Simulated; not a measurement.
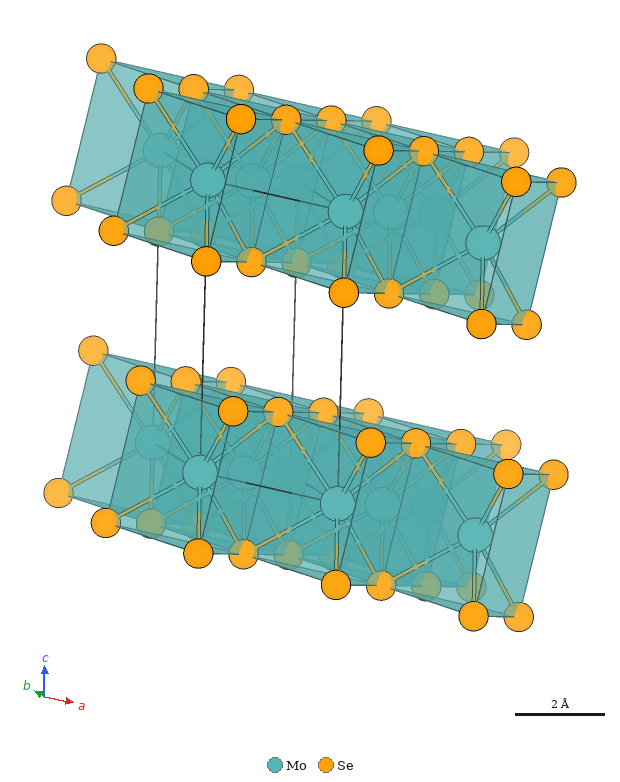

Fig. 1: The input geometry (polyhedral view of the cell of the calculation, repeated 2 × 1 × 1, seen slightly off an axis; polyhedra are completed across the faces of the cell). An atom can appear more than once, as a periodic image.

# Run report: MoSe2, single-point calculation

- system: MoSe2 (R3m, 6 atoms in the cell)
- method: DFT PBEsol, scalar-relativistic, plane waves, PAW, no spin polarisation

The structure derives from a Materials Project entry. It belongs to a series of runs on one base structure; here: band edges sought over the zone.

**Input**
```yaml
crystal:
  lattice:
    - [1.6357093023, 2.8331316179, 0.0]
    - [-4.9071279068, 2.833131618, 0.0]
    - [0.0, -1.888754412, 6.5819870422]
  atoms:
    - { symbol: Mo, position: [0.4996402772, 0.4998800924, 0.9992805545] }
    - { symbol: Mo, position: [0.9996402772, 0.9998800924, 0.9992805545] }
    - { symbol: Se, position: [0.6260356329, 0.2086785443, 0.2520712658] }
    - { symbol: Se, position: [0.1260356329, 0.7086785443, 0.2520712658] }
    - { symbol: Se, position: [0.3733255899, 0.1244418633, 0.7466511798] }
    - { symbol: Se, position: [0.8733255899, 0.6244418633, 0.7466511798] }
basis:
  ecutwfc: 420
kpoints:
  mp_grid: { grid: [10, 6, 10] }
  band_path: { path: [VBM, CBM], npoints: 2 }
hamiltonian:
  xc: pbesol
scf:
  occupations: { method: gaussian, width: 0.02 }
output:
  forces: true
  stress: true
  eigenvalues: true
checkpoint:
  read: start.run
  write: ck
  compress: false
  write_wavefunctions: false
  write_every: 100000
```

Machine: 1 thread of Arm Neoverse V1, 24 GiB of memory available, shared host.

Command:
```bash
dft run input.yaml --threads 1 --pin off --max-ram 2560MiB --backend cpu --events-out ev --progress --plain --runs-dir out
```

**The program's output**
```
Engine: dft, aarch64-unknown-linux-gnu
Pseudopotentials: kind: paw
Pseudopotential: Mo, paw, valence charge 14, recommended cutoff 420 eV (normal), Mo.paw
Pseudopotential: Se, paw, valence charge 16, recommended cutoff 420 eV (normal), Se.paw
Functional definition: PBEsol
  exchange = pbesol_x
  correlation = pbesol_c
Crystal: 6 atoms, lattice volume = 122.008 Å³
Basis set: ecut = 420 eV, 2379 PW (Γ), exchange–correlation on 48×80×96 points (8 copies of the dense FFT grid, shifted against one another)
Bands: 56, of which v1, the nominal top of the filled ones, is band 46 counted from 1 (45 counted from 0)
Symmetry: 4 space group operations
Space group: R3m (ITA 160), of the structure as read, at distance tolerance 5.0e-5 Å
k-points: 172 of 600 (time reversal used)
Non-local potential: Mo, projectors of the file, l = 0: 3, l = 1: 2, l = 2: 2, l = 3: 1
Non-local potential: Se, projectors of the file, l = 0: 2, l = 1: 2, l = 2: 3, l = 3: 1
PAW form: soft (Blöchl's): semilocal exchange-correlation on the pseudo side does not see the compensation charge
PAW frozen core: Mo, regenerated for the run's functional, and the local potential with it (the file was generated under x = pbe(κ = 0.804, μ = 0.2195149727645171), c = pbe(β = 0.06672455060314922))
PAW frozen core: Se, regenerated for the run's functional, and the local potential with it (the file was generated under x = pbe(κ = 0.804, μ = 0.2195149727645171), c = pbe(β = 0.06672455060314922))
PAW one-centre angular grid: Mo, 590 points (default); XC on 64 Gauss nodes
PAW one-centre angular grid: Se, 590 points (default); XC on 64 Gauss nodes
Initial density: read from a saved state, or passed on in memory by an earlier SCF of this step, an earlier step, the calling program or the single point that the run made first
Initial wavefunctions: pseudopotential atomic-orbital guess
Functional: x = pbesol(κ = 0.804, μ = 0.12345679012345678), c = pbesol(β = 0.046)
iter 1 solved again at ethr=4.54e-8 eV; its pass at ethr=3.10e-3 eV (dr2=4.18e-5 eV) is discarded
SCF iter   1: F=—  HF=-31496.070582 eV  |F-HF|=—  |Δ(HF+E_count)|=         —  Δρ=5.99e-7  dr2=7.37e-10  ethr=4.54e-8  ⟨swp⟩=4.0  Hψ=63230  notcnv=0
eigensolver tolerance schedule: the retry pair's looser diagonalisation over-reported the residual by 56629.73 of it (diagonalisation noise at 4.85 of the residual, at the tolerance the schedule requests for it); recorded, not acted on — ethr = c·dr2/N_el stays at c = 1.0e-1
preconditioner: auto → Resta (q_TF=auto, 2.603 Å⁻¹)  ε∞=6.4  [insulator: Δε(μ)=0.945 eV  Ē_g=8.649 eV  σ=0.020 eV  W_gap=1.00  n_scr=40 (ndim 8)  ℏωp=20.2 eV  f_vac=0.057  D(μ)=0.00/eV (n_scr^D=0)  ε∞_Penn≈6.4]
SCF iter   2: F=-31496.070582 eV  HF=-31496.070582 eV  |F-HF|=7.28e-12  |Δ(HF+E_count)|=   4.40e-8  Δρ=2.79e-7  dr2=9.23e-11  ethr=1.00e-12  ⟨swp⟩=6.8  Hψ=37358  notcnv=0
SCF 1 converged in 2 iterations: F = -31496.070582 eV  dr2 = 9.23e-11
  greatest PAW one-centre occupation: 1.000 electrons in one spin orbital (limit 2), on the Se atom at site 3 (counted from 0), in its partial waves of l = 2
NSCF: frozen V_eff on 68 k-points
NSCF: frozen V_eff on 68 k-points
NSCF: frozen V_eff on 68 k-points
NSCF: frozen V_eff on 42 k-points
NSCF: frozen V_eff on 20 k-points
NSCF: frozen V_eff on 25 k-points
NSCF: frozen V_eff on 33 k-points
NSCF: frozen V_eff on 15 k-points
NSCF: frozen V_eff on 13 k-points
NSCF: frozen V_eff on 21 k-points
NSCF: frozen V_eff on 21 k-points
NSCF: frozen V_eff on 20 k-points
NSCF: frozen V_eff on 6 k-points
NSCF: frozen V_eff on 3 k-points
SCF converged after 2 iterations
Free energy (F): -31496.070582 eV
Harris-Foulkes:  -31496.070582 eV  (|F-HF|=7.28e-12)
Internal energy: -31496.070582 eV  (E = F + TS)
E sigma→0 (E₀):  -31496.070582 eV
Fermi energy:    12.557909 eV
--- Per-component energies (eV) ---
  E_band       = -1653.423481
  E_kinetic    = 1360.485270
  E_local      = -12141.556768  (includes V_loc(G=0)·N_el)
  E_nonlocal   = -2079.602642
  E_hartree    = 5740.072394
  E_xc         = -780.629898
  E_vxc        = -852.605111  (∫ρ·V_xc dr)
  E_paw        = -13759.746277  (= ΣΔE_a)
  E_vpaw       = 579.713363  (= ΣTr[D̂ρ^β])
  E_aug_tail   = -0.002334  (compensation charges beyond the density's cutoff)
  E_ewald      = -9839.542727
  E_core_change = 4.452400  (= ΣΔE_core)
  E_smearing   = -0.000000  (= −TS)
  E_closure    = -0.000000  (closes the sum)
  Σ components = -31496.070582   (vs F -31496.070582, Δ=0.00e0)
--- Forces (eV/Å), atoms counted from 1 ---
  atom   1  Mo     0.00001525    -0.00000880    -0.00064924
  atom   2  Mo     0.00001525    -0.00000880    -0.00064924
  atom   3  Se    -0.00001943     0.00001122    -0.00242332
  atom   4  Se    -0.00001943     0.00001122    -0.00242332
  atom   5  Se     0.00000425    -0.00000245     0.00307208
  atom   6  Se     0.00000425    -0.00000245     0.00307208
  max |Σ_I F_I| component: 9.51e-7 eV/Å
--- Stress (GPa, compression-positive) ---
        0.011023      -0.000430       0.000032
       -0.000430       0.010527      -0.000018
        0.000032      -0.000018      -0.073775
  P = ⅓ Tr σ = -0.0174 GPa (-0.174 kbar)
--- Band table (eV; the first three rows and the last of 172) ---
  k-point 0: bands = ["-48.9102", "-48.8841", "-35.6364", "-35.6363", "-35.6363", "-35.6353", "-35.6353", "-35.6349", "-35.6316", "-35.6305", "-35.6009", "-35.6000", "-35.5994", "-35.5994", "-35.5983", "-35.5975", "-35.5969", "-35.5969", "-35.5849", "-35.5826", "-35.5811", "-35.5787", "-23.1863", "-23.1186", "-23.0540", "-22.9659", "-22.9003", "-22.9003", "-2.7207", "-1.3872", "-0.7615", "-0.5127", "5.6911", "5.8560", "6.8986", "7.7010", "8.9352", "9.6336", "9.6336", "10.0612", "10.6381", "10.6382", "10.9224", "10.9988", "11.1616", "11.2648", "13.8047", "14.0627", "14.6885", "14.6885", "15.0675", "15.0675", "15.6420", "15.7077", "17.0995", "17.4052"]
  k-point 1: bands = ["-48.9102", "-48.8841", "-35.6364", "-35.6363", "-35.6363", "-35.6353", "-35.6353", "-35.6349", "-35.6316", "-35.6305", "-35.6009", "-35.6001", "-35.5994", "-35.5994", "-35.5983", "-35.5975", "-35.5969", "-35.5969", "-35.5849", "-35.5826", "-35.5811", "-35.5787", "-23.1863", "-23.1186", "-23.0540", "-22.9659", "-22.9003", "-22.9003", "-2.7036", "-1.4164", "-0.7562", "-0.5189", "5.7617", "5.8669", "6.8820", "7.7267", "8.9418", "9.6323", "9.6323", "10.0060", "10.5722", "10.6404", "10.6404", "10.9452", "11.2456", "11.4877", "13.8004", "14.0904", "14.6957", "14.6957", "15.0576", "15.0576", "15.5841", "15.7478", "17.0779", "17.4703"]
  k-point 2: bands = ["-48.9102", "-48.8841", "-35.6364", "-35.6363", "-35.6363", "-35.6353", "-35.6353", "-35.6349", "-35.6316", "-35.6305", "-35.6009", "-35.6001", "-35.5994", "-35.5994", "-35.5983", "-35.5974", "-35.5969", "-35.5969", "-35.5848", "-35.5825", "-35.5812", "-35.5787", "-23.1863", "-23.1186", "-23.0540", "-22.9659", "-22.9003", "-22.9003", "-2.6554", "-1.4958", "-0.7411", "-0.5365", "5.8963", "5.9611", "6.8394", "7.7953", "8.9594", "9.6288", "9.6288", "9.8686", "10.0134", "10.6464", "10.6464", "10.9968", "11.1957", "11.7715", "13.7899", "14.1534", "14.7160", "14.7160", "15.0302", "15.0302", "15.4336", "15.8530", "17.1183", "17.6281"]
  k-point 171: bands = ["-48.8841", "-48.8841", "-35.6364", "-35.6364", "-35.6349", "-35.6349", "-35.6316", "-35.6316", "-35.6306", "-35.6305", "-35.6009", "-35.6009", "-35.6001", "-35.6001", "-35.5983", "-35.5983", "-35.5974", "-35.5974", "-35.5825", "-35.5825", "-35.5788", "-35.5787", "-23.1862", "-23.1862", "-23.0540", "-23.0540", "-22.9659", "-22.9659", "-0.7411", "-0.7179", "-0.5628", "-0.5365", "5.8963", "5.9350", "6.7874", "6.8394", "7.7953", "7.8849", "8.9594", "8.9819", "9.7050", "9.8686", "10.9968", "11.0505", "11.1344", "11.1957", "13.7785", "13.7899", "14.1534", "14.2073", "15.2673", "15.4336", "15.8530", "15.9841", "17.1183", "17.3101"]
```

**Key numbers**

- outcome: converged
- space group (tolerance 0.01 Å): R3m (160)
- electrons treated: 92
- free energy: −31496.0706 eV
- Fermi energy: 12.558 eV
- gap on the k-point mesh: 0.94 eV
- gap on the band path: 0.93 eV
- pressure: −0.02 GPa
- largest force (length of the vector): 0.003 eV/Å
- wall time: 3.8 min
- peak memory: 0.93 GiB
